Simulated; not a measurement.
## Single-point calculation of MgS

MgS (R3m, 4 atoms in the cell), computed with DFT PBEsol, scalar-relativistic, plane waves, PAW, no spin polarisation.

The structure derives from a Materials Project entry.

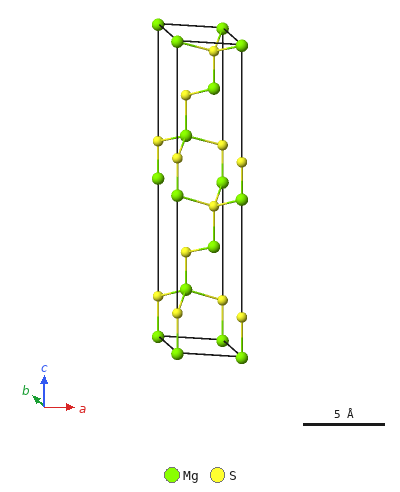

Fig. 1: The input geometry (ball-and-stick view of the cell 3 times as large as that of the calculation, set on its symmetry axes, seen slightly off an axis). Near neighbours in the crystal (not all of them lie inside the picture): Mg has 4 S at 2.41 to 2.61 Å; S has 4 Mg at 2.41 to 2.61 Å.

**Results in brief**

| quantity | value |
| --- | --- |
| outcome | converged |
| space group (tolerance 0.01 Å) | R3m (160) |
| electrons treated | 32 |
| free energy | −5599.3895 eV |
| Fermi energy | 4.062 eV |
| gap on the k-point mesh | 2.81 eV |
| pressure | −3.47 GPa |
| largest force (length of the vector) | 0.681 eV/Å |
| hardware | 1 thread of Arm Neoverse V2, 24 GiB of memory available, shared host |
| wall time | 44 s |
| peak memory | 0.63 GiB |

**Remarks**

Warnings of the run: the structure was made exactly symmetric; the k-point mesh lowers the symmetry that the run can use.

**Input**
```yaml
crystal:
  lattice:
    - [0.0, -2.8965426086, -2.8965426086]
    - [-2.8965426086, 0.0, -2.8965426086]
    - [2.8965426086, 2.8965426086, -5.7930852172]
  atoms:
    - { symbol: Mg, position: [0.0034727112, 0.0034727112, -0.0104196587] }
    - { symbol: Mg, position: [0.4965272888, 0.4965272888, 0.5104196587] }
    - { symbol: S, position: [0.376568581, 0.376568581, 0.8702954498] }
    - { symbol: S, position: [0.873431419, 0.873431419, 0.3797045502] }
basis:
  ecutwfc: 520.0
kpoints:
  mp_grid: { grid: [9, 9, 8] }
hamiltonian:
  xc: pbesol
scf:
  occupations: { method: gaussian, width: 0.05 }
output:
  forces: true
  stress: true
  eigenvalues: true
```

Command:
```bash
dft run input.yaml --threads 1 --pin off --max-ram 2048MiB --backend cpu --events-out ev --progress --plain --runs-dir out
```

**What the program printed**
```
Warning: the atoms were moved onto the symmetric positions of the space group found under crystal.symmetry.tolerance 1.0e-5 (fractional; no operation is sought that the atoms, as they stand in a round, miss by more than twice it, and no atom is moved by as much as it), and the run uses the moved positions. Before a round's move an operation carried an atom to 6.25e-6 Å from where it should land, the largest such distance. Atom 0 (counting from 0) moved farthest, by 3.61e-6 Å; the longest move in fractions of the cell, of whichever atom, is 0.07 of the tolerance, in 1 round. To run the atoms as typed, lower crystal.symmetry.tolerance until the operations that they miss are no longer found, or set crystal.symmetry.detect: false (a key that needs symmetry detection or time reversal refuses this as the deck is read). The positions used, in the order of the run's atom list: position: [0.0034732195666666186, 0.0034732195666666186, -0.0104196587]; position: [0.4965267804333333, 0.4965267804333333, 0.5104196587]; position: [0.37656818340000003, 0.37656818340000003, 0.8702954498]; position: [0.8734318166, 0.8734318166, 0.3797045502];
Warning: crystal.symmetry: narrowed to the stabiliser of the k-point mesh — unitary ops 6 → 2; excluded 4 operations that carry a point of the 9×9×8 mesh (shift [0, 0, 0]) off the mesh (the run samples exactly the mesh kpoints.mp_grid names, as under crystal.symmetry.detect: false, and its converged state has the mesh's symmetry, not the crystal's; ε∞, the Born charges and the force constants of a linear response (`dielectric:` by the response, `phonons.method: dfpt`) are averaged over those of the crystal's operations that the state keeps within a tolerance, where `mesh_tensors`, `unaveraged_element` or `gamma_mean_max_change_ev_ang2` stands beside them; a row that `dielectric.field_direction` solves alone is averaged likewise, with nothing beside; a Γ-centred mesh of equal divisions is mapped onto itself by every operation and keeps the whole group, as does a half-shifted one under kpoints.further_shifts: images)
Engine: dft, aarch64-unknown-linux-gnu
Pseudopotentials: kind: paw
Pseudopotential: Mg, paw, valence charge 10, recommended cutoff 420 eV (normal), Mg.paw
Pseudopotential: S, paw, valence charge 6, recommended cutoff 420 eV (normal), S.paw
Functional definition: PBEsol
  exchange = pbesol_x
  correlation = pbesol_c
Crystal: 4 atoms, lattice volume = 97.207 Å³
Basis set: ecut = 520 eV, 2671 PW (Γ), exchange–correlation on 64×64×108 points (8 copies of the dense FFT grid, shifted against one another)
Bands: 20, of which v1, the nominal top of the filled ones, is band 16 counted from 1 (15 counted from 0)
Symmetry: 2 space group operations
k-points: 185 of 648 (time reversal used)
Non-local potential: Mg, projectors of the file, l = 0: 3, l = 1: 2, l = 2: 1
Non-local potential: S, projectors of the file, l = 0: 2, l = 1: 2, l = 2: 2
PAW form: soft (Blöchl's): semilocal exchange-correlation on the pseudo side does not see the compensation charge
PAW frozen core: Mg, regenerated for the run's functional, and the local potential with it (the file was generated under x = pbe(κ = 0.804, μ = 0.2195149727645171), c = pbe(β = 0.06672455060314922))
PAW frozen core: S, regenerated for the run's functional, and the local potential with it (the file was generated under x = pbe(κ = 0.804, μ = 0.2195149727645171), c = pbe(β = 0.06672455060314922))
PAW one-centre angular grid: Mg, 110 points (default); XC on 64 Gauss nodes
PAW one-centre angular grid: S, 110 points (default); XC on 64 Gauss nodes
Initial density: superposition of atomic densities (neutral atoms: chi_scale 0, normalization atom), corrected by the library's trained network
Initial wavefunctions: pseudopotential atomic-orbital guess
Functional: x = pbesol(κ = 0.804, μ = 0.12345679012345678), c = pbesol(β = 0.046)
SCF iter   1: F=—  HF=-5599.397348 eV  |F-HF|=—  |Δ(HF+E_count)|=         —  Δρ=3.08e-3  dr2=1.65e-2  ethr=1.77e-3  ⟨swp⟩=6.2  Hψ=18465  notcnv=0
preconditioner: auto → Resta (q_TF=auto, 2.267 Å⁻¹)  ε∞=3.6  [insulator: Δε(μ)=2.758 eV  Ē_g=9.364 eV  σ=0.050 eV  W_gap=1.00  n_scr=22 (ndim 8)  ℏωp=15.1 eV  f_vac=0.030  D(μ)=0.00/eV (n_scr^D=0)  ε∞_Penn≈3.6]
SCF iter   2: F=—  HF=-5599.390300 eV  |F-HF|=—  |Δ(HF+E_count)|=   7.05e-3  Δρ=1.47e-3  dr2=3.55e-3  ethr=5.16e-5  ⟨swp⟩=2.1  Hψ=6451  notcnv=0
SCF iter   3: F=—  HF=-5599.389472 eV  |F-HF|=—  |Δ(HF+E_count)|=   8.28e-4  Δρ=4.04e-4  dr2=1.17e-4  ethr=1.11e-5  ⟨swp⟩=2.9  Hψ=6480  notcnv=0
SCF iter   4: F=—  HF=-5599.389486 eV  |F-HF|=—  |Δ(HF+E_count)|=   1.46e-5  Δρ=1.31e-4  dr2=2.64e-5  ethr=3.66e-7  ⟨swp⟩=2.0  Hψ=6373  notcnv=0
SCF iter   5: F=—  HF=-5599.389507 eV  |F-HF|=—  |Δ(HF+E_count)|=   2.09e-5  Δρ=5.10e-5  dr2=3.89e-6  ethr=8.24e-8  ⟨swp⟩=3.0  Hψ=6570  notcnv=0
SCF iter   6: F=-5599.389508 eV  HF=-5599.389508 eV  |F-HF|=6.95e-8  |Δ(HF+E_count)|=   8.83e-7  Δρ=7.27e-6  dr2=7.79e-8  ethr=3.13e-10  ⟨swp⟩=3.4  Hψ=17518  notcnv=0
the search or the solves at the SCF's close seem to have found levels that the self-consistency loop had missed (the run counts 1). By its estimate they hold under 1e-12 electrons; where the run keeps them, the occupations were computed again with them
SCF 1 converged in 6 iterations: F = -5599.389508 eV  dr2 = 7.79e-8
  greatest PAW one-centre occupation: 1.000 electrons in one spin orbital (limit 2), on the Mg atom at site 1 (counted from 0), in its partial waves of l = 0
SCF converged after 6 iterations
Free energy (F): -5599.389508 eV
Harris-Foulkes:  -5599.389508 eV  (|F-HF|=6.95e-8)
Internal energy: -5599.389508 eV  (E = F + TS)
E sigma→0 (E₀):  -5599.389508 eV
Fermi energy:    4.062059 eV
--- Per-component energies (eV) ---
  E_band       = -757.999657
  E_kinetic    = 364.534668
  E_local      = -3834.568659  (includes V_loc(G=0)·N_el)
  E_nonlocal   = 248.705794
  E_hartree    = 1388.362593
  E_xc         = -249.642130
  E_vxc        = -249.178981  (∫ρ·V_xc dr)
  E_paw        = -1731.202192  (= ΣΔE_a)
  E_vpaw       = -64.230820  (= ΣTr[D̂ρ^β])
  E_aug_tail   = -0.000002  (compensation charges beyond the density's cutoff)
  E_ewald      = -1785.821205
  E_core_change = 0.241623  (= ΣΔE_core)
  E_smearing   = -0.000000  (= −TS)
  E_closure    = 0.000000  (closes the sum)
  Σ components = -5599.389508   (vs F -5599.389508, Δ=0.00e0)
--- Forces (eV/Å), atoms counted from 1 ---
  atom   1  Mg     0.28609379     0.28609379    -0.28609411
  atom   2  Mg    -0.39326707    -0.39326707     0.39326811
  atom   3  S      0.23727320     0.23727320    -0.23727284
  atom   4  S     -0.13009867    -0.13009867     0.13009820
  max |Σ_I F_I| component: 1.25e-6 eV/Å
--- Stress (GPa, compression-positive) ---
       -3.473198       0.173935      -0.173935
        0.173935      -3.473198      -0.173935
       -0.173935      -0.173935      -3.473197
  P = ⅓ Tr σ = -3.4732 GPa (-34.732 kbar)
--- Band table (eV; the first three rows and the last of 185) ---
  k-point 0: bands = ["-71.3042", "-70.9076", "-38.2478", "-38.2448", "-38.2448", "-37.8514", "-37.8500", "-37.8500", "-8.6330", "-7.8511", "-0.4514", "2.0575", "2.0575", "2.5297", "2.6588", "2.6588", "5.4647", "7.2840", "9.8437", "9.8437"]
  k-point 1: bands = ["-71.3042", "-70.9076", "-38.2478", "-38.2448", "-38.2448", "-37.8514", "-37.8500", "-37.8500", "-8.6187", "-7.8716", "-0.3704", "2.0622", "2.0622", "2.3333", "2.6514", "2.6514", "5.6628", "7.2916", "9.8829", "9.8829"]
  k-point 2: bands = ["-71.3042", "-70.9076", "-38.2478", "-38.2448", "-38.2448", "-37.8514", "-37.8500", "-37.8500", "-8.5808", "-7.9246", "-0.1367", "1.8721", "2.0738", "2.0738", "2.6332", "2.6332", "6.1164", "7.3001", "9.8683", "9.9893"]
  k-point 184: bands = ["-71.3041", "-70.9075", "-38.2477", "-38.2462", "-38.2453", "-37.8513", "-37.8512", "-37.8504", "-8.0909", "-7.5895", "-0.1660", "0.2695", "1.0567", "1.2047", "1.7068", "1.9554", "7.6464", "7.9877", "9.0059", "9.3070"]
```

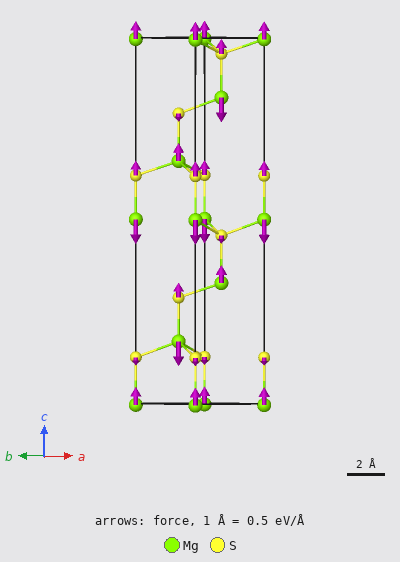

Fig. 2: Forces on the atoms as pink arrows (ball-and-stick view of the cell 3 times as large as that of the calculation, set on its symmetry axes, seen at an oblique angle). The largest act on Mg2 (0.68 eV/Å); Mg1 (0.50 eV/Å); S3 (0.41 eV/Å); S4 (0.23 eV/Å). Atoms are counted from 1 in the order of the input and aren't labelled in the picture. The geometry is not a stationary point of this energy.

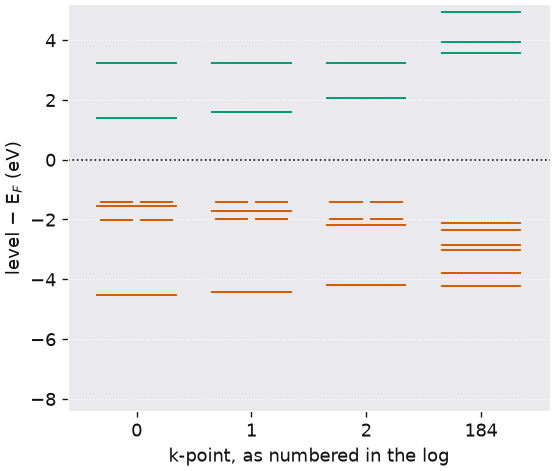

Fig. 3: Kohn–Sham levels near the Fermi level (dotted) at the few k-points that the log prints; levels within 0.02 eV of each other stand side by side. Among these points the highest filled and lowest empty levels are 2.81 eV apart, which is the gap on the mesh.
